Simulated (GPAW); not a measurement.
**AlAs (F-43m): refractive index against wavelength**

The refractive index of AlAs (F-43m) below the direct gap (2.06 eV on the mesh) is read from one computed spectrum, n = √(Re ε).

Cell: a, b, c = 4.003, 4.003, 4.003 Å (primitive vectors), 2 atoms.

Method: GPAW 26.7.0, PBE, RPA, k-mesh 11×11×11, local fields up to 60 eV, Lorentzian half width 0.2 eV.

Launch of the response step: `OMP_NUM_THREADS=1 python df.py`. The run took 42 s, its band step included, on 1 thread of Arm Neoverse V2 (shared host).

| wavelength (nm) | photon energy E (eV) | n |
| --- | --- | --- |
| 3000 | 0.413 | 2.9424 |
| 2000 | 0.620 | 2.9578 |
| 1550 | 0.800 | 2.9769 |
| 1310 | 0.946 | 2.9966 |
| 1064 | 1.165 | 3.0342 |
| 850 | 1.459 | ? |

In the single-oscillator model n² − 1 = E₀E_d/(E₀² − E²), so 1/(n² − 1) = E₀/E_d − E²/(E₀E_d) is linear in E².

Working, on the rows shown:

| x = E² (eV²) | y = 1/(n² − 1) |
| --- | --- |
| 0.170801 | 0.130587 |
| 0.384302 | 0.129056 |
| 0.639837 | 0.127195 |
| 0.895757 | 0.125319 |
| 1.35784 | 0.121857 |

Means: x̄ = 0.68971, ȳ = 0.1268. Σ(x − x̄)(y − ȳ) = -0.006282, Σ(x − x̄)² = 0.8539. Slope = -0.006282 / 0.8539 = -0.007357; intercept = ȳ − slope · x̄ = 0.13188. Turned back into n, the line misses the rows shown by at most 0.00034.

Task: Predict the last column of the withheld row from the fit.

Result: At x = 2.1276 the line gives y = 0.11622, that is 3.0990. The run gave 3.1031, so the extrapolation is off by 0.0041, 3 % of the range in the table.

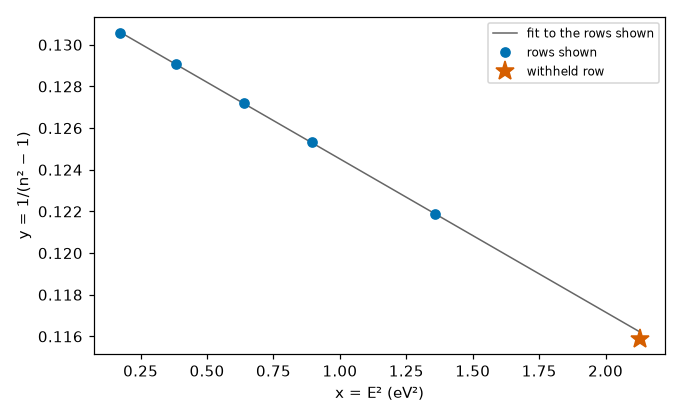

Refitted with all rows, the slope is -0.007515 and the intercept 0.13197. These give E₀ = √(intercept/−slope) = 4.19 eV and E_d = E₀/intercept = 31.8 eV; E₀ is 2.0 times the direct gap. The electronic limit at long wavelengths, without lattice vibrations, is n = √(1 + 1/intercept) = 2.929. Excitons are left out; PBE gaps are as a rule too small. The values come from a sum over the points of one k-mesh and carry its error, which grows as the direct gap shrinks. Spin-orbit coupling is left out.
